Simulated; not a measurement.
## S_Cd in CdS (F-43m), charge +1

One charge state (+1) of a antisite in CdS (F-43m), run in a cell of 54 host atoms with 1 Cd taken out and 1 S put in.

Method: plane-wave PAW DFT, r2SCAN; relaxation and single points of a defect supercell at fixed charge in a uniform background.

### 1. Starting point

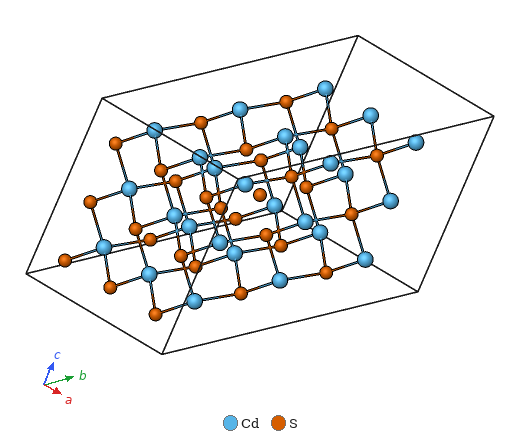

The cell as given, slightly off an axis (cadmium blue, sulfur orange).

The cell holds 54 atoms: 26 Cd and 28 S. Its edges and angles: a = 12.471 Å, b = 12.471 Å, c = 12.471 Å, α = 60.0°, β = 60.0°, γ = 60.0°. It derives from CdS (space group F-43m). Nearest the centre at fractional (0.667, 0.333, 0.667): S47 at 0.00 Å, S40 at 2.55 Å, S22 at 2.55 Å, S28 at 2.55 Å, S24 at 2.55 Å, Cd45 at 4.16 Å, Cd37 at 4.16 Å, Cd51 at 4.16 Å. The cell carries charge +1.

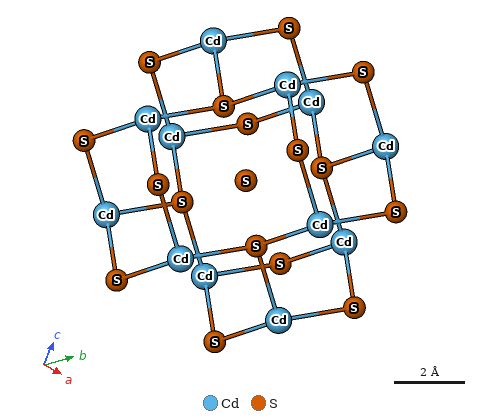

The atoms within 5 Å of the centre.

The host's dielectric constants go in as inputs: 6.49 for the electrons alone, 10.34 with the ions, computed on the host (DFPT, PBEsol, on the r2SCAN cell), and a cell off the functional's own equilibrium shifts the ionic part.

The cell's shortest repeat is 12.5 Å.

The run is spin-polarised, with the moment locked to 1 μB.

### 2. Relaxation, r2SCAN

Each atom starts 0.05 Å or so off its site in a random direction: a symmetric start keeps its symmetry, and would miss off-centre moves and Jahn–Teller distortions. Forces are taken at one point at (¼, ¼, ¼). The cell holds 1 electron fewer than the neutral one, with a uniform background that keeps it neutral on the whole. The electron count is odd, so at least one spin is unpaired; this run locks the moment at 1 μB.

qp1_M1.relax/input.yaml

```yaml
crystal:
  lattice:
    - [0.0, 8.81802939, 8.81802939]
    - [8.81802939, 0.0, 8.81802939]
    - [8.81802939, 8.81802939, 0.0]
  atoms:
    - { symbol: Cd, position: [0.0, 0.0, 0.0] }
    - { symbol: S, position: [0.25, 0.25, 0.25] }
    - { symbol: Cd, position: [0.0, 0.0, 0.33333333] }
    - { symbol: S, position: [0.25, 0.25, 0.58333333] }
    - { symbol: Cd, position: [0.0, 0.0, 0.66666667] }
    - { symbol: S, position: [0.25, 0.25, 0.91666667] }
    - { symbol: Cd, position: [0.0, 0.33333333, 0.0] }
    - { symbol: S, position: [0.25, 0.58333333, 0.25] }
    - { symbol: Cd, position: [0.0, 0.33333333, 0.33333333] }
    - { symbol: S, position: [0.25, 0.58333333, 0.58333333] }
    - { symbol: Cd, position: [0.0, 0.33333333, 0.66666667] }
    - { symbol: S, position: [0.25, 0.58333333, 0.91666667] }
    - { symbol: Cd, position: [0.0, 0.66666667, 0.0] }
    - { symbol: S, position: [0.25, 0.91666667, 0.25] }
    - { symbol: Cd, position: [0.0, 0.66666667, 0.33333333] }
    - { symbol: S, position: [0.25, 0.91666667, 0.58333333] }
    - { symbol: Cd, position: [0.0, 0.66666667, 0.66666667] }
    - { symbol: S, position: [0.25, 0.91666667, 0.91666667] }
    - { symbol: Cd, position: [0.33333333, 0.0, 0.0] }
    - { symbol: S, position: [0.58333333, 0.25, 0.25] }
    - { symbol: Cd, position: [0.33333333, 0.0, 0.33333333] }
    - { symbol: S, position: [0.58333333, 0.25, 0.58333333] }
    - { symbol: Cd, position: [0.33333333, 0.0, 0.66666667] }
    - { symbol: S, position: [0.58333333, 0.25, 0.91666667] }
    - { symbol: Cd, position: [0.33333333, 0.33333333, 0.0] }
    - { symbol: S, position: [0.58333333, 0.58333333, 0.25] }
    - { symbol: Cd, position: [0.33333333, 0.33333333, 0.33333333] }
    - { symbol: S, position: [0.58333333, 0.58333333, 0.58333333] }
    - { symbol: Cd, position: [0.33333333, 0.33333333, 0.66666667] }
    - { symbol: S, position: [0.58333333, 0.58333333, 0.91666667] }
    - { symbol: Cd, position: [0.33333333, 0.66666667, 0.0] }
    - { symbol: S, position: [0.58333333, 0.91666667, 0.25] }
    - { symbol: Cd, position: [0.33333333, 0.66666667, 0.33333333] }
    - { symbol: S, position: [0.58333333, 0.91666667, 0.58333333] }
    - { symbol: Cd, position: [0.33333333, 0.66666667, 0.66666667] }
    - { symbol: S, position: [0.58333333, 0.91666667, 0.91666667] }
    - { symbol: Cd, position: [0.66666667, 0.0, 0.0] }
    - { symbol: S, position: [0.91666667, 0.25, 0.25] }
    - { symbol: Cd, position: [0.66666667, 0.0, 0.33333333] }
    - { symbol: S, position: [0.91666667, 0.25, 0.58333333] }
    - { symbol: Cd, position: [0.66666667, 0.0, 0.66666667] }
    - { symbol: S, position: [0.91666667, 0.25, 0.91666667] }
    - { symbol: Cd, position: [0.66666667, 0.33333333, 0.0] }
    - { symbol: S, position: [0.91666667, 0.58333333, 0.25] }
    - { symbol: Cd, position: [0.66666667, 0.33333333, 0.33333333] }
    - { symbol: S, position: [0.91666667, 0.58333333, 0.58333333] }
    - { symbol: S, position: [0.66666667, 0.33333333, 0.66666667] }
    - { symbol: S, position: [0.91666667, 0.58333333, 0.91666667] }
    - { symbol: Cd, position: [0.66666667, 0.66666667, 0.0] }
    - { symbol: S, position: [0.91666667, 0.91666667, 0.25] }
    - { symbol: Cd, position: [0.66666667, 0.66666667, 0.33333333] }
    - { symbol: S, position: [0.91666667, 0.91666667, 0.58333333] }
    - { symbol: Cd, position: [0.66666667, 0.66666667, 0.66666667] }
    - { symbol: S, position: [0.91666667, 0.91666667, 0.91666667] }
  host:
    repeats: [3, 3, 3]
    atoms:
      - { symbol: Cd, position: [0.0, 0.0, 0.0] }
      - { symbol: S, position: [0.75, 0.75, 0.75] }
total_charge: 1
basis:
  ecutwfc: 500
  xc_grid: 2
hamiltonian:
  xc: r2scan
  pseudopotentials: { kind: paw, paw: { folder: soft_1 } }
kpoints:
  mp_grid: { grid: [1, 1, 1], shift: [0.25, 0.25, 0.25] }
magnetization:
  spin_polarized: true
  initial_magnetization: 1
  spin_locking: { lock_magnetization: hard }
scf:
  occupations: { method: fixed }
  max_iter: 100
output:
  forces: true
  charged_corrections:
    epsilon: 6.49
    static_epsilon: 10.34
    defect_position: [0.666667, 0.333333, 0.666667]
relax:
  f_tol: 0.02
  max_steps: 80
  random_displacement: { amplitude: 0.05, seed: 2306 }
checkpoint:
  write: "../qp1_M1.relax.run"
  compress: false
  write_wavefunctions: true
  write_every: 100000
```

Command:

```
$ dft run input.yaml --threads 5 --pin off --max-ram 37683MiB --backend cuda --events-out ev --progress --plain --runs-dir out
```

Numbers of over 12 decimals in the logs are rounded to 6 here.

What it wrote:

```text
[... repeated set-up lines and file paths are left out, and long positions are rounded to six places ...]
Warning: This run holds its total moment fixed (magnetization.spin_locking.lock_magnetization: hard) and mixes its density by anderson or broyden (scf.mixing.algorithm, typed or taken by auto). [...]
Engine: dft, x86_64-unknown-linux-gnu
Pseudopotentials: kind: paw
Pseudopotential: Cd, paw, valence charge 20, recommended cutoff 500 eV (meta_gga), soft_1/Cd.paw
Pseudopotential: S, paw, valence charge 6, recommended cutoff 500 eV (meta_gga), soft_1/S.paw
Functional definition: r2SCAN
  parameter k0 = 0.174
  parameter k1 = 0.065
  parameter a1 = 4.9479
  exchange = r2scan_x(k0 = k0, k1 = k1, a1 = a1)
  correlation = r2scan_c
device memory: the entry about to start is reckoned to put 9.9 GiB on a device that reports 63.4 GiB free
GPU FFT provider: cuFFT
GPU libraries: cuBLAS 13.8.2, cuFFT 12.4.0, cuSOLVER 12.3.4
Crystal: 54 atoms, lattice volume = 1371.338 Å³
Basis set: ecut = 500 eV, 34717 PW (Γ), exchange–correlation on 192×192×192 points (8 copies of the dense FFT grid, shifted against one another)
Bands: 413, of which v1, the nominal top of the filled ones, is band 344 counted from 1 (343 counted from 0)
Symmetry: 1 space group operations
k-points: 1
Non-local potential: Cd, projectors of the file, l = 0: 3, l = 1: 2, l = 2: 2, l = 3: 1
Non-local potential: S, projectors of the file, l = 0: 2, l = 1: 2, l = 2: 1
PAW form: soft (Blöchl's): semilocal exchange-correlation on the pseudo side does not see the compensation charge
PAW frozen core: Cd, regenerated for the run's functional (the file was generated under x = pbe(κ = 0.804, μ = 0.219515), c = pbe(β = 0.066725))
PAW frozen core: S, regenerated for the run's functional (the file was generated under x = pbe(κ = 0.804, μ = 0.219515), c = pbe(β = 0.066725))
PAW one-centre angular grid: Cd, 590 points (default); XC on 160 Gauss nodes
PAW one-centre angular grid: S, 302 points (default); XC on 160 Gauss nodes
Initial density: superposition of atomic densities (chi_scale 0.1, normalization cell, long waves kept (reshape's long-wave potential 0.30 eV rms))
Starting moments: Σ|m| = 1 μB on 54 of 54 sites
Initial wavefunctions: pseudopotential atomic-orbital guess
GPU buffer pool allocated for 884736 grid points (all kernels)
GPU transforms: local potential: pruned to the plane-wave sphere, on 90×90×90; band sums: pruned to the plane-wave sphere, on 96×96×96
Functional: x = r2scan, c = r2scan; τ floored in thin density (d = 2e-4 eV/Å³)
SCF iter   1: F=—  HF=-240387.754453 eV  |F-HF|=—  |Δ(HF+E_count)|=         —  Δρ=2.12e-2 (↑2.02e-2 ↓2.12e-2)  dr2=5.21e1  dr2_τ=1.84e-1  dr2_m=7.37e-3  M=1.000 μB ∫|m|=1.001 μB  β_m=1.20  ethr=3.10e-3  ⟨swp⟩=5.0  Hψ=2396  notcnv=0  defer=126
preconditioner: auto → Resta (q_TF=auto, 2.431 Å⁻¹)  ε∞=4.2  [insulator: Δε(μ)=1.030 eV  Ē_g=12.349 eV  n_scr=330 (ndim 8)  ℏωp=21.9 eV  f_vac=0.076  ε∞_Penn≈4.2]
spin=Collinear: Resta preconditioning applied to the charge; magnetization (m = ρ↑ − ρ↓) channel mixes plain (no charge-response kernel on spin).
SCF iter   2: F=—  HF=-240380.866769 eV  |F-HF|=—  |Δ(HF+E_count)|=    6.89e0  Δρ=1.24e-2 (↑1.23e-2 ↓1.24e-2)  dr2=1.04e1  dr2_τ=1.34e-1  dr2_m=9.18e-2  M=1.000 μB ∫|m|=1.094 μB  β_m=1.20  ethr=3.10e-3  ⟨swp⟩=3.0  Hψ=1411  notcnv=0  defer=132  κ⁻¹=1.0e0(r=1)
SCF iter   3: F=—  HF=-240380.304291 eV  |F-HF|=—  |Δ(HF+E_count)|=   5.62e-1  Δρ=6.95e-3 (↑6.90e-3 ↓6.95e-3)  dr2=2.61e0  dr2_τ=2.64e-2  dr2_m=9.08e-3  M=1.000 μB ∫|m|=1.284 μB  β_m=1.20  ethr=1.52e-3  ⟨swp⟩=3.0  Hψ=1406  notcnv=0  defer=135  κ⁻¹=4.4e-2(r=2)
SCF iter   4: F=—  HF=-240380.402379 eV  |F-HF|=—  |Δ(HF+E_count)|=   9.81e-2  Δρ=3.56e-3 (↑3.37e-3 ↓3.56e-3)  dr2=6.24e-1  dr2_τ=4.09e-3  dr2_m=4.51e-3  M=1.000 μB ∫|m|=1.271 μB  β_m=1.20  ethr=3.80e-4  ⟨swp⟩=3.0  Hψ=1293  notcnv=0  defer=135  κ⁻¹=9.1e-3(r=3)
SCF iter   5: F=—  HF=-240380.453383 eV  |F-HF|=—  |Δ(HF+E_count)|=   5.10e-2  Δρ=1.59e-3 (↑1.59e-3 ↓1.45e-3)  dr2=1.38e-1  dr2_τ=7.34e-4  dr2_m=2.08e-3  M=1.000 μB ∫|m|=1.258 μB  β_m=1.20  ethr=9.08e-5  ⟨swp⟩=3.0  Hψ=1374  notcnv=0  defer=135  κ⁻¹=2.6e-3(r=4)
SCF iter   6: F=—  HF=-240380.479995 eV  |F-HF|=—  |Δ(HF+E_count)|=   2.66e-2  Δρ=7.66e-4 (↑7.66e-4 ↓7.40e-4)  dr2=3.39e-2  dr2_τ=2.47e-4  dr2_m=6.63e-4  M=1.000 μB ∫|m|=1.287 μB  β_m=1.20  ethr=2.01e-5  ⟨swp⟩=3.0  Hψ=1182  notcnv=0  defer=135  κ⁻¹=7.3e-4(r=5)
SCF iter   7: F=—  HF=-240380.491287 eV  |F-HF|=—  |Δ(HF+E_count)|=   1.13e-2  Δρ=5.07e-4 (↑5.07e-4 ↓4.79e-4)  dr2=1.20e-2  dr2_τ=1.00e-4  dr2_m=1.62e-4  M=1.000 μB ∫|m|=1.305 μB  β_m=1.20  ethr=4.94e-6  ⟨swp⟩=3.0  Hψ=1182  notcnv=0  defer=135  κ⁻¹=2.0e-4(r=6)
SCF iter   8: F=—  HF=-240380.484288 eV  |F-HF|=—  |Δ(HF+E_count)|=   7.00e-3  Δρ=2.72e-4 (↑2.66e-4 ↓2.72e-4)  dr2=3.19e-3  dr2_τ=2.96e-5  dr2_m=4.71e-5  M=1.000 μB ∫|m|=1.310 μB  β_m=1.20  ethr=1.74e-6  ⟨swp⟩=2.0  Hψ=1178  notcnv=0  defer=135  κ⁻¹=4.8e-5(r=7)
SCF iter   9: F=—  HF=-240380.491710 eV  |F-HF|=—  |Δ(HF+E_count)|=   7.42e-3  Δρ=1.43e-4 (↑1.43e-4 ↓1.39e-4)  dr2=7.50e-4  dr2_τ=7.84e-6  dr2_m=5.02e-5  M=1.000 μB ∫|m|=1.316 μB  β_m=1.20  ethr=4.64e-7  ⟨swp⟩=2.0  Hψ=1355  notcnv=0  defer=135  κ⁻¹=2.2e-5(r=8)
SCF iter  10: F=—  HF=-240380.492317 eV  |F-HF|=—  |Δ(HF+E_count)|=   6.07e-4  Δρ=1.76e-4 (↑1.76e-4 ↓7.45e-5)  dr2=6.56e-4  dr2_τ=4.46e-6  dr2_m=6.43e-5  M=1.000 μB ∫|m|=1.313 μB  β_m=1.20  ethr=1.09e-7  ⟨swp⟩=3.0  Hψ=1578  notcnv=0  defer=135  κ⁻¹=1.1e-5(r=8)
SCF iter  11: F=—  HF=-240380.492350 eV  |F-HF|=—  |Δ(HF+E_count)|=   3.29e-5  Δρ=1.72e-4 (↑1.72e-4 ↓7.48e-5)  dr2=6.52e-4  dr2_τ=4.27e-6  dr2_m=5.84e-5  M=1.000 μB ∫|m|=1.311 μB  β_m=1.20  ethr=9.55e-8  ⟨swp⟩=1.5  Hψ=855  notcnv=0  defer=135  κ⁻¹=3.8e-7(r=8)
SCF iter  12: F=—  HF=-240380.492556 eV  |F-HF|=—  |Δ(HF+E_count)|=   2.06e-4  Δρ=1.06e-4 (↑1.06e-4 ↓7.06e-5)  dr2=3.23e-4  dr2_τ=2.20e-6  dr2_m=1.23e-5  M=1.000 μB ∫|m|=1.297 μB  β_m=1.20  ethr=9.49e-8  ⟨swp⟩=3.0  Hψ=1653  notcnv=0  defer=135  κ⁻¹=1.2e-6(r=8)
SCF iter  13: F=—  HF=-240380.492622 eV  |F-HF|=—  |Δ(HF+E_count)|=   6.66e-5  Δρ=4.21e-5 (↑3.31e-5 ↓4.21e-5)  dr2=6.88e-5  dr2_τ=4.63e-7  dr2_m=2.56e-6  M=1.000 μB ∫|m|=1.284 μB  β_m=1.20  ethr=4.70e-8  ⟨swp⟩=3.0  Hψ=1653  notcnv=0  defer=135  κ⁻¹=4.5e-6(r=8)
SCF iter  14: F=—  HF=-240380.492647 eV  |F-HF|=—  |Δ(HF+E_count)|=   2.46e-5  Δρ=2.60e-5 (↑2.60e-5 ↓1.56e-5)  dr2=1.43e-5  dr2_τ=1.67e-7  dr2_m=2.98e-6  M=1.000 μB ∫|m|=1.284 μB  β_m=1.20  ethr=1.00e-8  ⟨swp⟩=3.0  Hψ=1415  notcnv=0  defer=135  κ⁻¹=2.9e-5(r=8)
[...]
SCF iter   6: F=—  HF=-240381.994189 eV  |F-HF|=—  |Δ(HF+E_count)|=   1.80e-2  Δρ=1.53e-5 (↑1.27e-5 ↓1.53e-5)  dr2=1.51e-5  dr2_τ=6.55e-8  dr2_m=2.21e-7  M=1.000 μB ∫|m|=1.160 μB  β_m=1.20  ethr=3.55e-9  ⟨swp⟩=2.0  Hψ=1175  notcnv=0  defer=130  κ⁻¹=1.2e-4(r=5)
SCF iter   7: F=—  HF=-240381.994190 eV  |F-HF|=—  |Δ(HF+E_count)|=   1.23e-6  Δρ=9.27e-6 (↑6.55e-6 ↓9.27e-6)  dr2=3.51e-6  dr2_τ=4.75e-8  dr2_m=2.60e-7  M=1.000 μB ∫|m|=1.160 μB  β_m=1.20  ethr=2.19e-9  ⟨swp⟩=2.5  Hψ=1256  notcnv=0  defer=130  κ⁻¹=4.6e-5(r=6)
SCF iter   8: F=—  HF=-240381.994191 eV  |F-HF|=—  |Δ(HF+E_count)|=   1.31e-6  Δρ=5.68e-6 (↑3.79e-6 ↓5.68e-6)  dr2=1.15e-6  dr2_τ=1.43e-8  dr2_m=7.12e-8  M=1.000 μB ∫|m|=1.160 μB  β_m=1.20  ethr=5.11e-10  ⟨swp⟩=3.0  Hψ=1258  notcnv=0  defer=130  κ⁻¹=1.6e-5(r=7)
SCF iter   9: F=—  HF=-240381.994191 eV  |F-HF|=—  |Δ(HF+E_count)|=   2.72e-7  Δρ=2.79e-6 (↑2.63e-6 ↓2.79e-6)  dr2=2.20e-7  dr2_τ=2.94e-9  dr2_m=1.96e-9  M=1.000 μB ∫|m|=1.160 μB  β_m=1.20  ethr=1.67e-10  ⟨swp⟩=3.0  Hψ=1258  notcnv=0  defer=130  κ⁻¹=2.9e-6(r=8)
SCF iter  10: F=—  HF=-240381.994192 eV  |F-HF|=—  |Δ(HF+E_count)|=   1.61e-7  Δρ=1.28e-6 (↑1.23e-6 ↓1.28e-6)  dr2=6.15e-8  dr2_τ=4.94e-10  dr2_m=1.78e-9  M=1.000 μB ∫|m|=1.160 μB  β_m=1.20  ethr=1.46e-11  ⟨swp⟩=4.0  Hψ=2479  notcnv=0  κ⁻¹=5.4e-5(r=8)
SCF iter  11: F=-240381.994192 eV  HF=-240381.994192 eV  |F-HF|=8.27e-9  |Δ(HF+E_count)|=   3.84e-8  Δρ=4.38e-7 (↑4.08e-7 ↓4.38e-7)  dr2=8.67e-9  dr2_τ=5.92e-11  dr2_m=4.96e-10  M=1.000 μB ∫|m|=1.160 μB  ethr=8.95e-12  ⟨swp⟩=4.0  Hψ=2085  notcnv=0
SCF 13 converged in 11 iterations: F = -240381.994192 eV  dr2 = 8.67e-9
relax step  13: F+E_penalty+E_count = -240381.99419167 eV  Δ(F+E_penalty+E_count) = -1.562e-3 eV  max|allowed force component| = 7.816e-3 eV/Å  Δτ_max = 0.0230 Å  (11 SCF iters, accepted)
NSCF: frozen V_eff on 1 k-points
the band table was solved once a step of the walk had ended and its energy, with any forces and stress, was formed, with the checks that follow a solve (4558 applications of the Hamiltonian). They found nothing against the state; [...]
iter 1 solved again at ethr=1.28e-12 eV; its pass at ethr=3.10e-3 eV (dr2=8.78e-9 eV) is discarded
SCF iter   1: F=—  HF=-240381.994192 eV  |F-HF|=—  |Δ(HF+E_count)|=         —  Δρ=4.38e-7 (↑4.08e-7 ↓4.38e-7)  dr2=8.67e-9  dr2_τ=5.92e-11  dr2_m=4.95e-10  M=1.000 μB ∫|m|=1.160 μB  β_m=1.20  ethr=1.28e-12  ⟨swp⟩=2.0  Hψ=2979  notcnv=0
SCF iter   2: F=-240381.994192 eV  HF=-240381.994192 eV  |F-HF|=1.78e-9  |Δ(HF+E_count)|=   6.96e-9  Δρ=3.03e-7 (↑2.91e-7 ↓3.03e-7)  dr2=5.27e-9  dr2_τ=2.49e-11  dr2_m=5.57e-11  M=1.000 μB ∫|m|=1.160 μB  ethr=1.26e-12  ⟨swp⟩=3.0  Hψ=1950  notcnv=0
SCF 14 converged in 2 iterations: F = -240381.994192 eV  dr2 = 5.27e-9
NSCF: frozen V_eff on 1 k-points
the band table was solved once a step of the walk had ended and its energy, with any forces and stress, was formed, with the checks that follow a solve (3290 applications of the Hamiltonian). They found nothing against the state; [...]
SCF converged after 2 iterations
Stability not checked: this state was not tested for a lower state beside it, because the mixer in use, unlike msr1, does not test its closes by its own steps (another_mixer; see scf.mixing.algorithm and scf.lower_state_search)
Magnetization: 1.0000 μB (344.0000 up, 343.0000 down)
Absolute magnetization: 1.1613 μB (∫|ρ↑−ρ↓|, with the PAW one-centre terms)
Spin contamination: 0.0050 ħ² per cell (⟨S²⟩ above its minimum at these occupations)
Per-site moments (μB) at R_I (Å): [(1.8676630918976343e-5, 1.046602), (0.000390686, 1.034690), (6.496710500326283e-5, 1.043126), [... 51 left out ...]
Free energy (F): -240381.994192 eV
Harris-Foulkes:  -240381.994192 eV  (|F-HF|=1.78e-9)
Internal energy: -240381.994192 eV  (E = F + TS)
E sigma→0 (E₀):  -240381.994192 eV
Fermi energy:    6.267588 (↑ 6.267588, ↓ 6.198184) eV
--- Per-component energies (eV) ---
  E_band       = -14145.415612
  E_kinetic    = 14389.001644
  E_local      = -108096.405772  (includes V_loc(G=0)·N_el)
  E_nonlocal   = 4119.933990
  E_hartree    = 49195.720897
  E_xc         = -6199.168396
  E_vxc        = -8104.989397  (∫ρ·V_xc dr)
  E_paw        = -124445.847741  (= ΣΔE_a)
  E_vpaw       = -15348.629117  (= ΣTr[D̂ρ^β])
  E_aug_tail   = 0.000326  (compensation charges beyond the density's cutoff)
  E_vtau       = 504.231442  (kinetic-family band-sum trace: ∫τ·v_τ [+ j·A + Jᵃ·Aᵃ] dr)
  E_ewald      = -69327.471788
  E_core_change = -17.757351  (= ΣΔE_core)
  E_smearing   = -0.000000  (= −TS)
  E_closure    = -0.000000  (closes the sum)
  E_deformation_potential = 12.358762  (in the stress; not in F)
  Σ components = -240381.994192   (vs F -240381.994192, Δ=0.00e0)
--- Forces (eV/Å), atoms counted from 1 ---
  atom   1  Cd    -0.00123622    -0.00101171    -0.00111088
  atom   2  S      0.00283240     0.00622023     0.00138291
  [... 19 atoms left out ...]
  atom  22  S      0.00279440     0.00269901     0.00319191
  [... 1 atom left out ...]
  atom  24  S      0.00113740     0.00032643    -0.00055228
  atom  25  Cd    -0.00198247    -0.00098598     0.00113515
  [... 2 atoms left out ...]
  atom  28  S     -0.00439916     0.00557922    -0.00287224
  [... 8 atoms left out ...]
  atom  37  Cd     0.00052965    -0.00343135     0.00129055
  [... 2 atoms left out ...]
  atom  40  S      0.00131872    -0.00219500     0.00312151
  atom  41  Cd    -0.00060132    -0.00035114    -0.00159621
  [... 1 atom left out ...]
  atom  43  Cd     0.00164189     0.00103145    -0.00162204
  [... 3 atoms left out ...]
  atom  47  S      0.00167209    -0.00748951    -0.00637794
  [... 5 atoms left out ...]
  atom  53  Cd     0.00086991     0.00004204     0.00099970
  [... 1 atom left out ...]
  max |Σ_I F_I| component: 7.77e-4 eV/Å
--- Charged-cell corrections in eV (Makov–Payne, q = +1.000 e, ε = 10.340) ---
  F (periodic)     = -240381.994192  (uncorrected; the corrections below are reported, never added to it)
  E_corr1          = +0.181020  (monopole, q²α_M/2εL)
  F Makov-Payne    = -240381.813172  (F + E_corr1; no measured alignment; for a localised charge, not one spread in a band: unchecked)
  no potential alignment in this run, which stands beside a crystal: run the host's input off dft write-host-input, and read the two finished runs by dft place-levels (neither reads a slab, a wire or a sheet, whose cell leaves a vacuum)
--- Band table (eV) ---
  k-point 0 ↑: bands = ["-98.1942", "-98.1904", "-98.0207", "-98.0205", [... 405 left out ...] "13.7867", "13.8086", "13.8397", "13.8584"]
  k-point 0 ↓: bands = ["-98.1937", "-98.1899", "-98.0166", "-98.0164", [... 405 left out ...] "13.7917", "13.8228", "13.8458", "13.8805"]
--- Relaxed structure (13 steps of the walk, 12 accepted, 0 SCFs on fresh bases) ---
  F+E_penalty+E_count = -240381.99419167 eV   max|allowed force component| = 7.816e-3 eV/Å
  atoms:
    - { symbol: Cd, position: [-0.000745, 0.002550, -0.000719] }
    - { symbol: S, position: [0.241414, 0.247406, 0.260717] }
    [... 19 atoms left out ...]
    - { symbol: S, position: [0.582173, 0.249638, 0.588411] }
    [... 1 atom left out ...]
    - { symbol: S, position: [0.572104, 0.239633, 0.934747] }
    - { symbol: Cd, position: [0.328157, 0.326435, 0.008981] }
    [... 2 atoms left out ...]
    - { symbol: S, position: [0.615937, 0.565951, 0.573328] }
    [... 8 atoms left out ...]
    - { symbol: Cd, position: [0.658814, -0.004373, 0.009139] }
    [... 2 atoms left out ...]
    - { symbol: S, position: [0.899051, 0.283080, 0.573160] }
    - { symbol: Cd, position: [0.662717, 0.001636, 0.671139] }
    [... 1 atom left out ...]
    - { symbol: Cd, position: [0.658200, 0.325766, 0.006518] }
    [... 3 atoms left out ...]
    - { symbol: S, position: [0.694244, 0.361247, 0.653779] }
    [... 5 atoms left out ...]
    - { symbol: Cd, position: [0.675623, 0.668237, 0.672062] }
    [... 1 atom left out ...]
```

The job ended after 38 s (1 × NVIDIA H100 80GB HBM3 with 5 threads of AMD EPYC 7R13 (Zen 3), shared host; peak memory 3.4 GiB).

[end of part 1 of 2]

[Logs are printed without paths, hosts, clocks, repeated set-up lines and the standing remarks that a program may print on its own settings, such as how far it seeks lower states.]

[Hosts, paths, dates, database ids (printed as entryN), source tags and the programs' standing remarks are cut or masked in the printed files.]

[A defect's name tells the site on which it was built; relaxed atoms can leave that site.]

[For some hosts the program warned that the k-mesh of the response run may be too coarse for force constants and the static dielectric constant; such warnings are not shown here.]
